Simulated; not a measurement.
# CsHgBr3: the cell at several levels of theory

Aim: relax the known phase of CsHgBr3 (Pm-3m) with 5 atoms a cell with PBE and r2SCAN and see how far the functionals disagree on the cell.

The runs shown are made with an electronic-structure code. PAW datasets, plane waves, zero pressure. Calculated at 0 K for a non-magnetic cell.

## 1. The structure to begin with

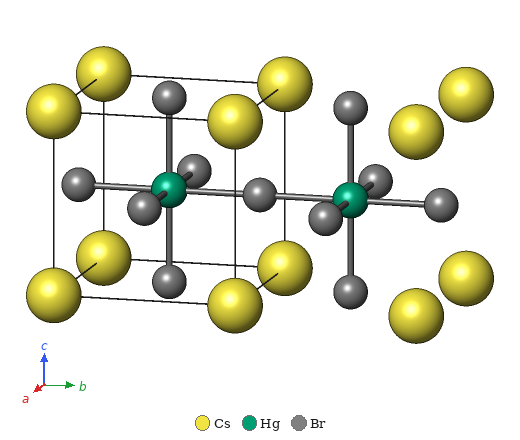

View slightly off an axis; caesium yellow, mercury teal, bromine grey. 1×2×1 cells are drawn.

The structure in full:

```cif
data_structure
_symmetry_space_group_name_H-M 'P 1'
_symmetry_Int_Tables_number 1
_cell_length_a 5.7700
_cell_length_b 5.7700
_cell_length_c 5.7700
_cell_angle_alpha 90.000
_cell_angle_beta 90.000
_cell_angle_gamma 90.000
_cell_volume 192.10
loop_
_atom_site_label
_atom_site_type_symbol
_atom_site_fract_x
_atom_site_fract_y
_atom_site_fract_z
_atom_site_occupancy
Cs1 Cs 0.00000 0.00000 0.00000 1
Hg1 Hg 0.50000 0.50000 0.50000 1
Br1 Br 0.00000 0.50000 0.50000 1
Br2 Br 0.50000 0.00000 0.50000 1
Br3 Br 0.50000 0.50000 0.00000 1
```

## 2. Relaxation with PBE

input.yaml reads:

```yaml
crystal:
  lattice:
    - [5.77, 0.0, 0.0]
    - [0.0, 5.77, 0.0]
    - [0.0, 0.0, 5.77]
  atoms:
    - { symbol: Cs, position: [0.0, 0.0, 0.0] }
    - { symbol: Hg, position: [0.5, 0.5, 0.5] }
    - { symbol: Br, position: [0.0, 0.5, 0.5] }
    - { symbol: Br, position: [0.5, 0.0, 0.5] }
    - { symbol: Br, position: [0.5, 0.5, 0.0] }
kpoints:
  mp_grid: { grid: [4, 4, 4] }
hamiltonian:
  xc: pbe
scf:
  occupations: { method: fermi_dirac, width: 0.02 }
relax:
  f_tol: 0.005
  cell: {}
```

Launch:

```bash
> dft run input.yaml --threads 2 --pin off --max-ram 20275MiB --backend cpu --events-out ev --progress --plain --runs-dir out
```

Log:

```text
Engine: dft, x86_64-unknown-linux-gnu
Pseudopotentials: kind: paw
Pseudopotential: Cs, paw, valence charge 9, recommended cutoff 420 eV (normal), Cs.paw
Pseudopotential: Hg, paw, valence charge 20, recommended cutoff 420 eV (normal), Hg.paw
Pseudopotential: Br, paw, valence charge 7, recommended cutoff 420 eV (normal), Br.paw
Functional definition: PBE
  parameter kappa = 0.804
  parameter beta = 0.06672455060314922
  exchange = pbe_x(kappa = kappa, mu = beta*pi^2/3)
  correlation = pbe_c(beta = beta)
Crystal: 5 atoms, lattice volume = 192.100 Å³
Basis set: ecut = 420 eV, 3743 PW (Γ), exchange–correlation on 80×80×80 points (8 copies of the dense FFT grid, shifted against one another)
Bands: 30, of which v1, the nominal top of the filled ones, is band 25 counted from 1 (24 counted from 0)
Symmetry: 48 space group operations
Space group: Pm-3m (ITA 221), of the structure as read, at distance tolerance 5.8e-5 Å
k-points: 10 of 64
Non-local potential: Cs, projectors of the file, l = 0: 3, l = 1: 2, l = 2: 2, l = 3: 2
Non-local potential: Hg, projectors of the file, l = 0: 3, l = 1: 2, l = 2: 2, l = 3: 1
Non-local potential: Br, projectors of the file, l = 0: 2, l = 1: 2, l = 2: 2
PAW form: soft (Blöchl's): semilocal exchange-correlation on the pseudo side does not see the compensation charge
PAW one-centre angular grid: Cs, 194 points (default); XC on 64 Gauss nodes
PAW one-centre angular grid: Hg, 590 points (default); XC on 64 Gauss nodes
PAW one-centre angular grid: Br, 110 points (default); XC on 64 Gauss nodes
Initial density: superposition of atomic densities (neutral atoms: chi_scale 0, normalization atom), corrected by the library's trained network
Initial wavefunctions: pseudopotential atomic-orbital guess
Functional: x = pbe(κ = 0.804, μ = 0.2195149727645171), c = pbe(β = 0.06672455060314922)
SCF iter   1: F=—  HF=-27838.741013 eV  |F-HF|=—  |Δ(HF+E_count)|=         —  Δρ=8.49e-4  dr2=2.03e-3  ethr=1.77e-3  ⟨swp⟩=9.0  Hψ=1488  notcnv=0
preconditioner: auto → LDOS  [insulator: Δε(μ)=0.562 eV  Ē_g=10.456 eV  σ=0.020 eV  W_gap=0.89  n_scr=32 (ndim 8)  ℏωp=16.9 eV  f_vac=0.064  D(μ)=1.42/eV (n_scr^D=6)  ε∞_Penn≈3.6  β→1.0]
SCF iter   2: F=—  HF=-27838.744172 eV  |F-HF|=—  |Δ(HF+E_count)|=   3.16e-3  Δρ=8.25e-4  dr2=1.81e-3  ethr=4.06e-6  ⟨swp⟩=3.5  Hψ=874  notcnv=0  defer=8
SCF iter   3: F=—  HF=-27838.743482 eV  |F-HF|=—  |Δ(HF+E_count)|=   6.90e-4  Δρ=1.32e-4  dr2=4.23e-5  ethr=3.61e-6  ⟨swp⟩=2.2  Hψ=499  notcnv=0  defer=8
SCF iter   4: F=—  HF=-27838.743430 eV  |F-HF|=—  |Δ(HF+E_count)|=   5.21e-5  Δρ=3.42e-5  dr2=2.41e-6  ethr=8.46e-8  ⟨swp⟩=2.0  Hψ=493  notcnv=0  defer=8
SCF iter   5: F=—  HF=-27838.743431 eV  |F-HF|=—  |Δ(HF+E_count)|=   7.14e-7  Δρ=1.11e-5  dr2=4.31e-7  ethr=4.82e-9  ⟨swp⟩=2.2  Hψ=529  notcnv=0  defer=8
SCF iter   6: F=-27838.743431 eV  HF=-27838.743431 eV  |F-HF|=6.90e-8  |Δ(HF+E_count)|=   1.35e-7  Δρ=4.90e-6  dr2=9.09e-8  ethr=2.00e-10  ⟨swp⟩=4.9  Hψ=1108  notcnv=0
SCF 1 converged in 6 iterations: F = -27838.743431 eV  dr2 = 9.09e-8
relax step   1: F+E_penalty+E_count = -27838.74343071 eV  Δ(F+E_penalty+E_count) = +0.000e0 eV  max|allowed force component| = 1.496e-28 eV/Å  Δτ_max = 0.0000 Å  P = -0.995 GPa  Ω = 192.100 Å³  (6 SCF iters, dr2 threshold 1.00e-7 eV, accepted)
Crystal: 5 atoms, lattice volume = 187.128 Å³
Initial density: handed on by an earlier stage of this run
Initial wavefunctions: those handed on with the density
iter 1 solved again at ethr=2.24e-6 eV; its pass at ethr=3.10e-3 eV (dr2=1.12e-3 eV) is discarded
SCF iter   1: F=—  HF=-27838.767878 eV  |F-HF|=—  |Δ(HF+E_count)|=         —  Δρ=4.63e-4  dr2=1.20e-3  ethr=2.24e-6  ⟨swp⟩=3.0  Hψ=1777  notcnv=0
preconditioner: auto → LDOS  [insulator: Δε(μ)=0.561 eV  Ē_g=10.521 eV  σ=0.020 eV  W_gap=0.89  n_scr=26 (ndim 8)  ℏωp=17.2 eV  f_vac=0.053  D(μ)=1.42/eV (n_scr^D=6)  ε∞_Penn≈3.7  β→1.0]
SCF iter   2: F=—  HF=-27838.767442 eV  |F-HF|=—  |Δ(HF+E_count)|=   4.35e-4  Δρ=2.99e-4  dr2=3.62e-4  ethr=2.24e-6  ⟨swp⟩=2.9  Hψ=578  notcnv=0
SCF iter   3: F=—  HF=-27838.767235 eV  |F-HF|=—  |Δ(HF+E_count)|=   2.07e-4  Δρ=4.70e-5  dr2=4.93e-6  ethr=7.24e-7  ⟨swp⟩=2.0  Hψ=507  notcnv=0
SCF iter   4: F=-27838.767234 eV  HF=-27838.767234 eV  |F-HF|=7.52e-8  |Δ(HF+E_count)|=   1.49e-6  Δρ=9.62e-6  dr2=2.24e-7  ethr=1.00e-9  ⟨swp⟩=5.0  Hψ=1261  notcnv=0
SCF 2 converged in 4 iterations: F = -27838.767234 eV  dr2 = 2.24e-7
relax step   2: F+E_penalty+E_count = -27838.76723375 eV  Δ(F+E_penalty+E_count) = -2.380e-2 eV  max|allowed force component| = 6.955e-30 eV/Å  Δτ_max = 0.0000 Å  P = -0.500 GPa  Ω = 187.128 Å³  energy of the carried Pulay correction = +3.796e-4 eV  (4 SCF iters, dr2 threshold 5.00e-7 eV, accepted)
Crystal: 5 atoms, lattice volume = 182.358 Å³
Basis set: ecut = 420 eV, 3575 PW (Γ), exchange–correlation on 80×80×80 points (8 copies of the dense FFT grid, shifted against one another)
iter 1 solved again at ethr=2.14e-6 eV; its pass at ethr=3.10e-3 eV (dr2=1.07e-3 eV) is discarded
SCF iter   1: F=—  HF=-27838.774966 eV  |F-HF|=—  |Δ(HF+E_count)|=         —  Δρ=4.54e-4  dr2=1.13e-3  ethr=2.14e-6  ⟨swp⟩=2.9  Hψ=1787  notcnv=0
preconditioner: auto → LDOS  [insulator: Δε(μ)=0.561 eV  Ē_g=10.601 eV  σ=0.020 eV  W_gap=0.89  n_scr=26 (ndim 8)  ℏωp=17.4 eV  f_vac=0.044  D(μ)=1.42/eV (n_scr^D=6)  ε∞_Penn≈3.7  β→1.0]
SCF iter   2: F=—  HF=-27838.774562 eV  |F-HF|=—  |Δ(HF+E_count)|=   4.04e-4  Δρ=2.94e-4  dr2=3.45e-4  ethr=2.14e-6  ⟨swp⟩=2.9  Hψ=575  notcnv=0
SCF iter   3: F=—  HF=-27838.774356 eV  |F-HF|=—  |Δ(HF+E_count)|=   2.06e-4  Δρ=4.70e-5  dr2=4.67e-6  ethr=6.90e-7  ⟨swp⟩=2.0  Hψ=507  notcnv=0
SCF iter   4: F=-27838.774354 eV  HF=-27838.774354 eV  |F-HF|=7.94e-8  |Δ(HF+E_count)|=   1.36e-6  Δρ=9.68e-6  dr2=2.32e-7  ethr=1.00e-9  ⟨swp⟩=5.0  Hψ=1251  notcnv=0
SCF 3 converged in 4 iterations: F = -27838.774354 eV  dr2 = 2.32e-7
relax step   3: F+E_penalty+E_count = -27838.77435413 eV  Δ(F+E_penalty+E_count) = -7.120e-3 eV  max|allowed force component| = 1.887e-28 eV/Å  Δτ_max = 0.0000 Å  P = +0.063 GPa  Ω = 182.358 Å³  energy of the carried Pulay correction = +7.533e-4 eV  (4 SCF iters, dr2 threshold 5.00e-7 eV, accepted)
Crystal: 5 atoms, lattice volume = 182.843 Å³
iter 1 solved again at ethr=5.91e-8 eV; its pass at ethr=3.10e-3 eV (dr2=2.95e-5 eV) is discarded
SCF iter   1: F=—  HF=-27838.774485 eV  |F-HF|=—  |Δ(HF+E_count)|=         —  Δρ=4.91e-5  dr2=1.22e-5  ethr=5.91e-8  ⟨swp⟩=3.0  Hψ=1647  notcnv=0
preconditioner: auto → LDOS  [insulator: Δε(μ)=0.560 eV  Ē_g=10.605 eV  σ=0.020 eV  W_gap=0.89  n_scr=26 (ndim 8)  ℏωp=17.4 eV  f_vac=0.046  D(μ)=1.42/eV (n_scr^D=6)  ε∞_Penn≈3.7  β→1.0]
SCF iter   2: F=—  HF=-27838.774435 eV  |F-HF|=—  |Δ(HF+E_count)|=   5.04e-5  Δρ=3.21e-5  dr2=3.96e-6  ethr=2.44e-8  ⟨swp⟩=2.0  Hψ=511  notcnv=0
SCF iter   3: F=—  HF=-27838.774412 eV  |F-HF|=—  |Δ(HF+E_count)|=   2.28e-5  Δρ=4.77e-6  dr2=5.38e-8  ethr=7.91e-9  ⟨swp⟩=2.0  Hψ=508  notcnv=0
SCF iter   4: F=-27838.774412 eV  HF=-27838.774412 eV  |F-HF|=6.08e-10  |Δ(HF+E_count)|=   2.06e-8  Δρ=8.80e-7  dr2=1.59e-9  ethr=1.96e-11  ⟨swp⟩=5.0  Hψ=1235  notcnv=0
SCF 4 converged in 4 iterations: F = -27838.774412 eV  dr2 = 1.59e-9
relax step   4: F+E_penalty+E_count = -27838.77441193 eV  Δ(F+E_penalty+E_count) = -5.780e-5 eV  max|allowed force component| = 4.131e-29 eV/Å  Δτ_max = 0.0000 Å  P = +0.001 GPa  Ω = 182.843 Å³  energy of the carried Pulay correction = +7.149e-4 eV  (4 SCF iters, dr2 threshold 9.82e-9 eV, accepted)
Initial wavefunctions: pseudopotential atomic-orbital guess (no wavefunctions were taken with the density)
iter 1 solved again at ethr=6.88e-7 eV; its pass at ethr=3.10e-3 eV (dr2=3.44e-4 eV) is discarded
SCF iter   1: F=—  HF=-27838.773652 eV  |F-HF|=—  |Δ(HF+E_count)|=         —  Δρ=5.55e-5  dr2=9.31e-7  ethr=6.88e-7  ⟨swp⟩=3.1  Hψ=2351  notcnv=0
preconditioner: auto → LDOS  [insulator: Δε(μ)=0.560 eV  Ē_g=10.604 eV  σ=0.020 eV  W_gap=0.89  n_scr=26 (ndim 8)  ℏωp=17.4 eV  f_vac=0.046  D(μ)=1.42/eV (n_scr^D=6)  ε∞_Penn≈3.7  β→1.0]
SCF iter   2: F=—  HF=-27838.773599 eV  |F-HF|=—  |Δ(HF+E_count)|=   5.26e-5  Δρ=1.20e-5  dr2=1.39e-7  ethr=1.86e-9  ⟨swp⟩=2.8  Hψ=595  notcnv=0
SCF iter   3: F=—  HF=-27838.773599 eV  |F-HF|=—  |Δ(HF+E_count)|=   5.43e-8  Δρ=2.46e-6  dr2=1.14e-8  ethr=2.78e-10  ⟨swp⟩=2.1  Hψ=523  notcnv=0
SCF iter   4: F=—  HF=-27838.773599 eV  |F-HF|=—  |Δ(HF+E_count)|=   3.06e-9  Δρ=6.95e-7  dr2=7.76e-10  ethr=2.28e-11  ⟨swp⟩=2.0  Hψ=541  notcnv=0
SCF iter   5: F=—  HF=-27838.773599 eV  |F-HF|=—  |Δ(HF+E_count)|=  9.82e-11  Δρ=2.61e-7  dr2=1.67e-10  ethr=1.55e-12  ⟨swp⟩=2.3  Hψ=470  notcnv=0
SCF iter   6: F=-27838.773599 eV  HF=-27838.773599 eV  |F-HF|=1.09e-11  |Δ(HF+E_count)|=  5.09e-11  Δρ=6.01e-8  dr2=7.67e-12  ethr=1.00e-12  ⟨swp⟩=5.0  Hψ=1178  notcnv=0
SCF 5 converged in 6 iterations: F = -27838.773599 eV  dr2 = 7.67e-12
relax step   5: F+E_penalty+E_count = -27838.77359920 eV  Δ(F+E_penalty+E_count) = +8.127e-4 eV  max|allowed force component| = 1.984e-29 eV/Å  Δτ_max = 0.0000 Å  P = +0.003 GPa  Ω = 182.843 Å³  stress off target by 3.36e-3 GPa  SCF on the basis re-selected at this cell (its energy is not comparable with the rows above)  (6 SCF iters)
basis re-selected at this cell: Δ(F+E_penalty+E_count) = +8.127e-4 eV, ΔP = +0.002 GPa vs the last step (what re-selecting the basis moved, of the pressure what is left beyond the Pulay correction that the steps carried, after the strain that the cell walked since its last selection, with what the two solves' SCF thresholds leave and, on support functions, any second-order correction that the steps lacked; it is no measure of the basis error at this ecutwfc). This SCF's stress stands 3.36e-3 GPa from its target on what of the cell is left free (relax.cell.stress_tol is 5.00e-2 GPa) and its largest allowed force component is 1.98e-29 eV/Å (relax.f_tol is 5.00e-3 eV/Å): within both
SCF converged after 6 iterations
Free energy (F): -27838.773599 eV
Harris-Foulkes:  -27838.773599 eV  (|F-HF|=1.09e-11)
Internal energy: -27838.771509 eV  (E = F + TS)
E sigma→0 (E₀):  -27838.772554 eV
Entropy (-TS):   -0.002090 eV (-0.418 meV/atom)
Fermi energy:    3.588103 eV
--- Per-component energies (eV) ---
  E_band       = -673.471551
  E_kinetic    = 1142.618440
  E_local      = -5329.554433  (includes V_loc(G=0)·N_el)
  E_nonlocal   = 315.325991
  E_hartree    = 2195.630528
  E_xc         = -1186.022084
  E_vxc        = -696.557814  (∫ρ·V_xc dr)
  E_paw        = -21751.497086  (= ΣΔE_a)
  E_vpaw       = -496.565968  (= ΣTr[D̂ρ^β])
  E_aug_tail   = 0.000968  (compensation charges beyond the density's cutoff)
  E_ewald      = -3225.273834
  E_smearing   = -0.002090  (= −TS)
  E_closure    = -0.000000  (closes the sum)
  Σ components = -27838.773599   (vs F -27838.773599, Δ=0.00e0)
--- Forces (eV/Å), atoms counted from 1 ---
  atom   1  Cs     0.00000000    -0.00000000     0.00000000
  atom   2  Hg     0.00000000    -0.00000000    -0.00000000
  atom   3  Br    -0.00000000     0.00000000     0.00000000
  atom   4  Br    -0.00000000     0.00000000     0.00000000
  atom   5  Br     0.00000000    -0.00000000    -0.00000000
  max |Σ_I F_I| component: 2.70e-29 eV/Å
--- Stress (GPa, compression-positive) ---
        0.003356      -0.000000       0.000000
       -0.000000       0.003356      -0.000000
       -0.000000      -0.000000       0.003356
  P = ⅓ Tr σ = 0.0034 GPa (0.034 kbar)
--- Relaxed structure (4 steps of the walk, 4 accepted, 1 SCFs on fresh bases) ---
  F+E_penalty+E_count = -27838.77359920 eV   max|allowed force component| = 1.984e-29 eV/Å   (the final SCF, on the basis selected at the relaxed cell)
  cell:  # Å, volume = 182.8428 Å³
    - [5.675785475067539, -4.333342374871281e-34, -2.0864241064195054e-34]
    - [-4.333342374871281e-34, 5.675785475067539, 0.0]
    - [-1.2358050476484764e-33, 0.0, 5.675785475067539]
  atoms:
    - { symbol: Cs, position: [-8.344583811507491e-37, -4.172291905794222e-37, 1.390763969690941e-37] }
    - { symbol: Hg, position: [0.5, 0.5, 0.5] }
    - { symbol: Br, position: [1.0291653371054088e-35, 0.5, 0.5] }
    - { symbol: Br, position: [0.5, 9.735347783829437e-37, 0.5] }
    - { symbol: Br, position: [0.5, 0.5, 8.344583814502765e-37] }
```

It took 5.1 s on 2 threads of AMD EPYC 7R13 (Zen 3), shared host; peak memory 0.67 GiB.

Ionic steps:

```
step  energy change (meV/atom)  largest force (eV/Å)  pressure (GPa)  volume (Å³/atom)
   1                       0.0                0.0000           -0.99            38.420
   2                      -4.8                0.0000           -0.50            37.426
   3                      -6.2                0.0000            0.06            36.472
   4                      -6.2                0.0000            0.00            36.569
   5                      -6.0                0.0000            0.00            36.569
```

Step 5 solves the same cell on a plane-wave basis chosen anew, so the energy can jump there without a move.

The table lists every geometry solved, with passes on a fresh basis, whose energies don't compare exactly with the rows above.

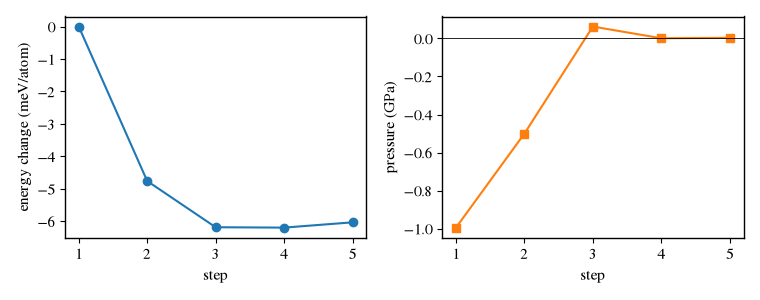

Energy (left) and pressure (right) by step.

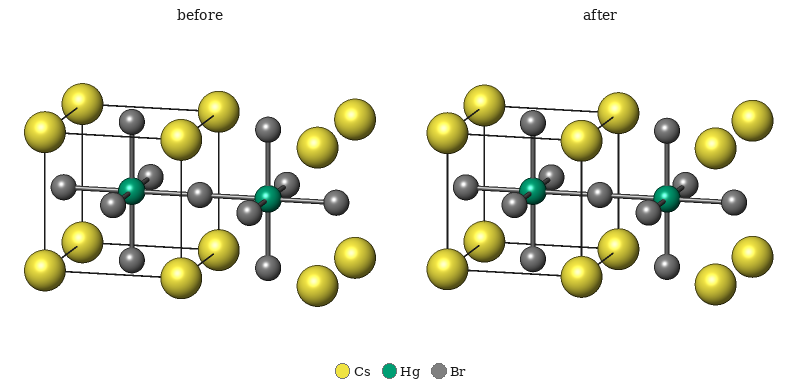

Before and after, at one scale.

|  | before | after | change |
| --- | --- | --- | --- |
| a (Å) | 5.770 | 5.676 | -1.63 % |
| volume (Å³/atom) | 38.420 | 36.569 | -4.82 % |
| shortest distance (Å) | 2.885 | 2.838 | -1.63 % |
| space group | Pm-3m | Pm-3m | same |

[end of part 1 of 2]
